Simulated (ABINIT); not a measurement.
**H (P4/mmm): phonons by linear response**

How does H (P4/mmm) vibrate, and is this structure a minimum?

Program: ABINIT 10.8.3. Level of theory: DFT LDA, scalar-relativistic, plane waves, PseudoDojo norm-conserving pseudopotentials. Results are calculated unless marked as measured.

### 1. The starting structure

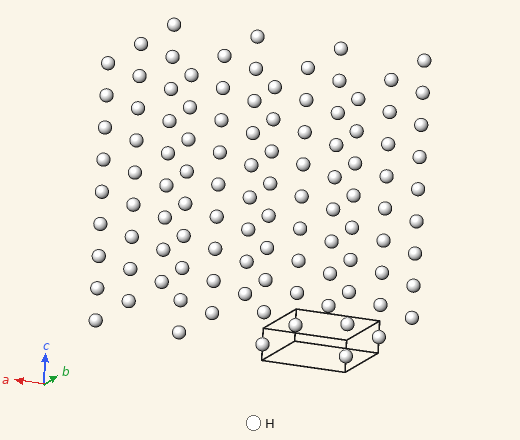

The cell as given, from a free direction (hydrogen white). 3×2×9 cells are drawn. Some periodic images of atoms are drawn too.

Structure file:

```cif
data_structure
_symmetry_space_group_name_H-M 'P4/mmm'
_symmetry_Int_Tables_number 123
_cell_length_a 2.6496
_cell_length_b 2.6496
_cell_length_c 0.9805
_cell_angle_alpha 90.000
_cell_angle_beta 90.000
_cell_angle_gamma 90.000
_cell_volume 6.88
loop_
_atom_site_label
_atom_site_type_symbol
_atom_site_symmetry_multiplicity
_atom_site_Wyckoff_symbol
_atom_site_fract_x
_atom_site_fract_y
_atom_site_fract_z
_atom_site_occupancy
H1 H 1 b 0.00000 0.00000 0.50000 1
```

### 2. A probe with smearing

A first run with smearing and empty bands tells whether the crystal has a gap, which decides between fixed occupations and smearing later on.

probe.abi

```
# ground state
tolvrs 1.0d-08
prtden 1
prtwf 1

# basis, mesh and filling
ecut 31.0
ngkpt 6 6 18
nshiftk 1
shiftk 0.0 0.0 0.0
istwfk *1
occopt 7
tsmear 0.005
nband 5
nstep 100
diemac 9.0
prtebands 0
prtgsr 0
useylm 1

# cell and atoms
acell 5.007091548 5.007091548 1.852863086
rprim 
    1.0 0.0 0.0
    0.0 1.0 0.0
    0.0 0.0 1.0
ntypat 1
znucl 1
natom 1
typat 1
xred 
    0.0 0.0 0.5
pp_dirpath "./pseudo"
pseudos "H.upf"
```

Command:

```sh
$ OMP_NUM_THREADS=1 mpirun -n 4 abinit probe.abi > probe.log
```

Numbers of over 12 decimals in the logs are rounded to 6 here.

probe.abo, the main output file:

```text
[banners, grids, parts of the stress and lines that vanish by symmetry left out]
- input  file    -> probe.abi
- output file    -> probe.abo
- root for input  files -> probei
[...]
Symmetries : space group P4/m m m (#123); Bravais tP (primitive tetrag.)
[...]
mpw =         397          nfft =        7290          nkpt =         100
[...]
== DATASET  1 ==================================================================
[...]
cutoff_energies: {ecut:  31.0, pawecutdg:  -1.0, }
[...]
ETOT  1 -0.560514    -5.605E-01 4.891E-02 4.701E+00
 ETOT  2 -0.561503    -9.894E-04 1.050E-03 1.262E-01
 ETOT  3 -0.561515    -1.153E-05 1.372E-04 2.932E-03
 ETOT  4 -0.561515    -9.659E-08 7.913E-05 1.087E-05
 ETOT  5 -0.561515    -1.426E-10 1.956E-05 1.970E-08
 ETOT  6 -0.561515    -2.013E-12 9.216E-06 1.361E-10
 At SCF step    6       vres2   =  1.36E-10 < tolvrs=  1.00E-08 =>converged.
[...]
sigma(1 1)= -9.78626170E-07  sigma(3 2)=  0.00000000E+00
  sigma(2 2)= -9.78626170E-07  sigma(3 1)=  0.00000000E+00
  sigma(3 3)= -8.40089030E-05  sigma(2 1)=  0.00000000E+00
[...]
convergence: {deltae: -2.013E-12, res2:  1.361E-10, residm:  9.216E-06, diffor: null, }
etotal    :  -5.61515122E-01
[...]
sigma(1 1)= -9.78626170E-07  sigma(3 2)=  0.00000000E+00
  sigma(2 2)= -9.78626170E-07  sigma(3 1)=  0.00000000E+00
  sigma(3 3)= -8.40089030E-05  sigma(2 1)=  0.00000000E+00
[...]
- sigma(1 1)= -2.87921760E-02  sigma(3 2)=  0.00000000E+00
- sigma(2 2)= -2.87921760E-02  sigma(3 1)=  0.00000000E+00
- sigma(3 3)= -2.47162726E+00  sigma(2 1)=  0.00000000E+00
[...]
fcart     -0.0000000000E+00 -0.0000000000E+00 -0.0000000000E+00
           strten     -9.7862616980E-07 -9.7862616980E-07 -8.4008903023E-05
================================================================================

[key lines of the parts left out:]
pressure_GPa:   8.4307E-01
```

Wall time 2.1 s (4 MPI ranks of Arm Neoverse V1, shared host).

This step gave:

| Property | Result |
| --- | --- |
| volume per atom | 6.884 Å³ |
| pressure | 0.8431 GPa |
| gap on the k-mesh | 0 eV |

No gap opens on this mesh, so smearing is kept; the printed pressure holds the stress of the finite basis too.

### 3. Relaxation

The harmonic expansion needs vanishing forces, and a free crystal bears no stress, so cell and atoms are brought to rest. Stress is more sensitive to the basis than forces are: the last 3 Ha under the cutoff are smoothed with ecutsm, and the cutoff is raised above that of the later runs.

relax.abi

```
# relaxation
ionmov 2
optcell 2
dilatmx 1.08
ntime 40
tolmxf 1.0d-05
tolvrs 1.0d-14
prtwf 0
prtden 0
chksymtnons 0

# basis, mesh and filling
ecut 39.0
ecutsm 3.0
ngkpt 14 14 36
nshiftk 1
shiftk 0.0 0.0 0.0
istwfk *1
occopt 3
tsmear 0.01
nband 5
nstep 100
diemac 1000000.0
prtebands 0
prtgsr 0
useylm 1

# cell and atoms
acell 5.007091548 5.007091548 1.852863086
rprim 
    1.0 0.0 0.0
    0.0 1.0 0.0
    0.0 0.0 1.0
ntypat 1
znucl 1
natom 1
typat 1
xred 
    0.0 0.0 0.5
pp_dirpath "./pseudo"
pseudos "H.upf"
```

Command:

```sh
$ OMP_NUM_THREADS=1 mpirun -n 4 abinit relax.abi > relax.log
```

relax.abo, the main output file:

```text
[banners, grids, parts of the stress and lines that vanish by symmetry left out]
- input  file    -> relax.abi
- output file    -> relax.abo
- root for input  files -> relaxi
[...]
Symmetries : space group P4/m m m (#123); Bravais tP (primitive tetrag.)
[...]
mpw =         702          nfft =       12288          nkpt =         684
[...]
== DATASET  1 ==================================================================
[...]
cutoff_energies: {ecut:  39.0, pawecutdg:  -1.0, }
[...]
ETOT  1 -0.559611    -5.596E-01 6.266E-02 7.709E+00
 ETOT  2 -0.560780    -1.169E-03 2.590E-03 3.416E-01
 ETOT  3 -0.560800    -1.973E-05 8.376E-04 9.387E-03
 ETOT  4 -0.560800    -1.886E-07 1.068E-03 4.462E-05
 ETOT  5 -0.560800    -4.275E-10 1.341E-04 2.800E-07
[...]
At SCF step    8       vres2   =  1.35E-15 < tolvrs=  1.00E-14 =>converged.
[...]
sigma(1 1)=  4.29161098E-05  sigma(3 2)=  0.00000000E+00
  sigma(2 2)=  4.29161098E-05  sigma(3 1)=  0.00000000E+00
  sigma(3 3)= -2.14746656E-04  sigma(2 1)=  0.00000000E+00
[...]
convergence: {deltae: -9.659E-15, res2:  1.351E-15, residm:  1.865E-05, diffor: null, }
etotal    :  -5.60800233E-01
[...]
ETOT  1 -0.560857    -5.609E-01 4.662E-04 1.855E-02
[...]
At SCF step    7       vres2   =  2.44E-17 < tolvrs=  1.00E-14 =>converged.
[...]
sigma(1 1)=  4.17337343E-05  sigma(3 2)=  0.00000000E+00
  sigma(2 2)=  4.17337343E-05  sigma(3 1)=  0.00000000E+00
  sigma(3 3)= -1.42713161E-04  sigma(2 1)=  0.00000000E+00
[...]
convergence: {deltae:  1.732E-14, res2:  2.441E-17, residm:  2.239E-08, diffor: null, }
etotal    :  -5.60858676E-01
[...]
ETOT  1 -0.560911    -5.609E-01 3.999E+00 6.370E-02
[...]
At SCF step    7       vres2   =  8.86E-17 < tolvrs=  1.00E-14 =>converged.
[...]
sigma(1 1)=  3.88003641E-05  sigma(3 2)=  0.00000000E+00
  sigma(2 2)=  3.88003641E-05  sigma(3 1)=  0.00000000E+00
  sigma(3 3)=  9.48615020E-06  sigma(2 1)=  0.00000000E+00
[...]
convergence: {deltae: -1.310E-14, res2:  8.864E-17, residm:  4.531E-07, diffor: null, }
etotal    :  -5.60917806E-01
[...]
ETOT  1 -0.560923    -5.609E-01 1.422E-03 3.945E-04
[...]
At SCF step    6       vres2   =  4.07E-16 < tolvrs=  1.00E-14 =>converged.
[...]
sigma(1 1)=  3.82090622E-05  sigma(3 2)=  0.00000000E+00
  sigma(2 2)=  3.82090622E-05  sigma(3 1)=  0.00000000E+00
  sigma(3 3)=  2.17856821E-05  sigma(2 1)=  0.00000000E+00
[...]
convergence: {deltae: -2.398E-14, res2:  4.067E-16, residm:  1.573E-08, diffor: null, }
etotal    :  -5.60923005E-01
[...]
ETOT  1 -0.560957    -5.610E-01 6.573E+00 1.431E-01
[...]
sigma(1 1)=  3.14582645E-05  sigma(3 2)=  0.00000000E+00
  sigma(2 2)=  3.14582645E-05  sigma(3 1)=  0.00000000E+00
[...]
convergence: {deltae: -1.044E-14, res2:  3.235E-16, residm:  5.126E-02, diffor: null, }
etotal    :  -5.60967391E-01
[...]
ETOT  1 -0.560982    -5.610E-01 1.696E+02 4.316E-01
[...]
convergence: {deltae: -7.105E-15, res2:  1.447E-15, residm:  6.659E-05, diffor: null, }
etotal    :  -5.61015788E-01
[...]
ETOT  1 -0.561002    -5.610E-01 9.869E+02 7.310E-01
[...]
convergence: {deltae: -7.216E-15, res2:  2.064E-15, residm:  1.049E-01, diffor: null, }
etotal    :  -5.61059995E-01
[...]
ETOT  1 -0.561067    -5.611E-01 9.181E+02 1.176E-01
[...]
convergence: {deltae:  1.144E-14, res2:  8.047E-17, residm:  3.135E-08, diffor: null, }
etotal    :  -5.61076526E-01
[...]
ETOT  1 -0.561079    -5.611E-01 4.962E-03 3.544E-04
[...]
At SCF step    6       vres2   =  1.12E-16 < tolvrs=  1.00E-14 =>converged.
[...]
sigma(2 2)= -4.41913606E-07  sigma(3 1)=  0.00000000E+00
  sigma(3 3)=  6.00555627E-07  sigma(2 1)=  0.00000000E+00
[...]
convergence: {deltae: -1.188E-14, res2:  1.125E-16, residm:  9.799E-09, diffor: null, }
etotal    :  -5.61079085E-01
[...]
ETOT  1 -0.561079    -5.611E-01 6.087E-07 2.289E-04
[...]
ETOT  5 -0.561079     6.661E-15 1.438E-09 8.077E-14
 ETOT  6 -0.561079    -8.993E-15 1.040E-10 6.536E-17
 At SCF step    6       vres2   =  6.54E-17 < tolvrs=  1.00E-14 =>converged.
[...]
sigma(1 1)= -1.34207116E-08  sigma(3 2)=  0.00000000E+00
  sigma(2 2)= -1.34207116E-08  sigma(3 1)=  0.00000000E+00
  sigma(3 3)= -4.41892335E-08  sigma(2 1)=  0.00000000E+00
[...]
convergence: {deltae: -8.993E-15, res2:  6.536E-17, residm:  1.040E-10, diffor: null, }
etotal    :  -5.61079097E-01
[...]
At Broyd/MD step  10, gradients are converged :
[...]
sigma(1 1)= -1.34207116E-08  sigma(3 2)=  0.00000000E+00
  sigma(2 2)= -1.34207116E-08  sigma(3 1)=  0.00000000E+00
  sigma(3 3)= -4.41892335E-08  sigma(2 1)=  0.00000000E+00
[...]
- sigma(1 1)= -3.94850966E-04  sigma(3 2)=  0.00000000E+00
- sigma(2 2)= -3.94850966E-04  sigma(3 1)=  0.00000000E+00
- sigma(3 3)= -1.30009213E-03  sigma(2 1)=  0.00000000E+00
[...]
fcart     -0.0000000000E+00 -0.0000000000E+00 -0.0000000000E+00
           strten     -1.3420711553E-08 -1.3420711554E-08 -4.4189233494E-08
================================================================================

[key lines of the parts left out:]
pressure_GPa:   6.9660E-04
Total energy (etotal) [Ha]= -5.61079096784225E-01
```

The job ended after 66 s (4 MPI ranks).

Step by step:

```
step  energy less that of the first step (eV)  largest force (eV/Å)  volume (Å³)
   1                                   0.0000                0.0000         6.88
   2                                  -0.0016                0.0000         6.91
   3                                  -0.0032                0.0000         6.95
   4                                  -0.0033                0.0000         6.94
   5                                  -0.0045                0.0000         6.72
   6                                  -0.0059                0.0000         6.39
   7                                  -0.0071                0.0000         6.00
   8                                  -0.0075                0.0000         5.87
   9                                  -0.0076                0.0000         5.89
  10                                  -0.0076                0.0000         5.89
```

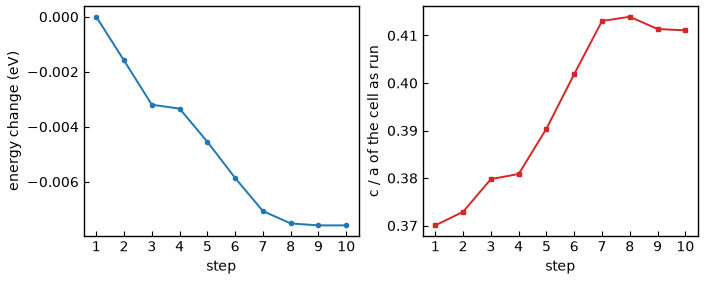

Energy and cell shape along the relaxation.

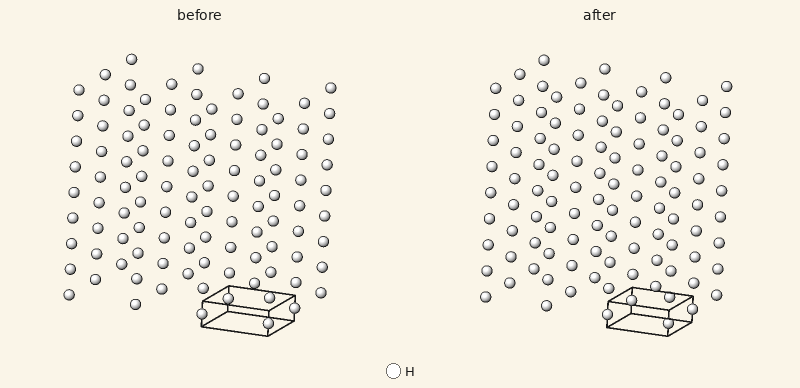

Before and after, at one scale.

```csv
"conventional cell, symmetrised",before,after,change
a (Å),2.650,2.429,-8.3 %
b (Å),2.650,2.429,-8.3 %
c (Å),0.980,0.999,+1.9 %
volume (Å³/atom),6.88,5.89,-14.4 %
```

The relaxed structure:

```xyz
1
Lattice="2.4294 0.0000 0.0000 0.0000 2.4294 0.0000 0.0000 0.0000 0.9987" Properties=species:S:1:pos:R:3 pbc="T T T"
H     0.0000    0.0000    0.4993
```

Numbers from this step:

```yaml
volume_per_atom: 5.894 Å³
pressure: 6.97e-4 GPa
```

The volume changes by -14.4 % in this run and stands -14.4 % from the first cell.

### 4. Self-consistent run for the response

The response is built on these wavefunctions, so the potential is converged far more tightly than an energy would need. Smearing stays on, as the first look found no gap above 0.3 eV.

gs.abi

```
# ground state
tolvrs 1.0d-16
prtden 1
prtwf 1

# basis, mesh and filling
ecut 31.0
ngkpt 16 16 36
nshiftk 1
shiftk 0.0 0.0 0.0
istwfk *1
occopt 3
tsmear 0.01
nband 5
nstep 100
diemac 1000000.0
prtebands 0
prtgsr 0
useylm 1

# cell and atoms
acell 4.590894034 4.590894034 1.887211302
rprim 
    1.0 0.0 0.0
    0.0 1.0 0.0
    0.0 0.0 1.0
ntypat 1
znucl 1
natom 1
typat 1
xred 
    0.0 0.0 0.5
pp_dirpath "./pseudo"
pseudos "H.upf"
```

Command:

```sh
$ OMP_NUM_THREADS=1 mpirun -n 4 abinit gs.abi > gs.log
```

gs.abo, the main output file:

```text
[banners, grids, parts of the stress and lines that vanish by symmetry left out]
- input  file    -> gs.abi
- output file    -> gs.abo
- root for input  files -> gsi
[...]
Symmetries : space group P4/m m m (#123); Bravais tP (primitive tetrag.)
[...]
mpw =         352          nfft =        5760          nkpt =         855
[...]
== DATASET  1 ==================================================================
[...]
cutoff_energies: {ecut:  31.0, pawecutdg:  -1.0, }
[...]
ETOT  1 -0.560198    -5.602E-01 1.695E-01 2.695E+00
 ETOT  2 -0.561014    -8.167E-04 3.335E-03 8.627E-02
 ETOT  3 -0.561026    -1.119E-05 5.736E-04 1.582E-03
 ETOT  4 -0.561026    -6.918E-08 2.015E-04 6.148E-06
 ETOT  5 -0.561026    -1.456E-10 9.398E-05 1.844E-08
 ETOT  6 -0.561026    -2.617E-12 5.582E-05 6.013E-11
 ETOT  7 -0.561026    -9.548E-15 3.364E-05 1.405E-13
 ETOT  8 -0.561026     8.771E-15 2.647E-05 8.428E-17
 At SCF step    8       vres2   =  8.43E-17 < tolvrs=  1.00E-16 =>converged.
[...]
sigma(1 1)=  9.51673334E-06  sigma(3 2)=  0.00000000E+00
  sigma(2 2)=  9.51673334E-06  sigma(3 1)=  0.00000000E+00
  sigma(3 3)=  8.45123756E-06  sigma(2 1)=  0.00000000E+00
[...]
convergence: {deltae:  8.771E-15, res2:  8.428E-17, residm:  2.647E-05, diffor: null, }
etotal    :  -5.61025678E-01
[...]
sigma(1 1)=  9.51673334E-06  sigma(3 2)=  0.00000000E+00
  sigma(2 2)=  9.51673334E-06  sigma(3 1)=  0.00000000E+00
  sigma(3 3)=  8.45123756E-06  sigma(2 1)=  0.00000000E+00
[...]
- sigma(1 1)=  2.79991961E-01  sigma(3 2)=  0.00000000E+00
- sigma(2 2)=  2.79991961E-01  sigma(3 1)=  0.00000000E+00
- sigma(3 3)=  2.48643993E-01  sigma(2 1)=  0.00000000E+00
[...]
fcart     -0.0000000000E+00 -0.0000000000E+00 -0.0000000000E+00
           strten      9.5167333368E-06  9.5167333368E-06  8.4512375615E-06
================================================================================

[key lines of the parts left out:]
pressure_GPa:  -2.6954E-01
```

The job ended after 9.7 s (4 MPI ranks; 39 s of CPU time).

This step gave:

| Quantity | Value |
| --- | --- |
| pressure | -0.2695 GPa |

The cell stands at -0.27 GPa: the relaxation ran with a smoothed and higher cutoff and on another k mesh.

[end of part 1 of 3]

[Host names and launcher messages were left out of these logs when they were recorded.]

[Logs are printed without paths, hosts, clocks, repeated set-up lines and the standing remarks that a program may print on its own settings, such as how far it seeks lower states.]

[Hosts, paths, dates, database ids (printed as entryN), source tags and the programs' standing remarks are cut or masked in the printed files.]
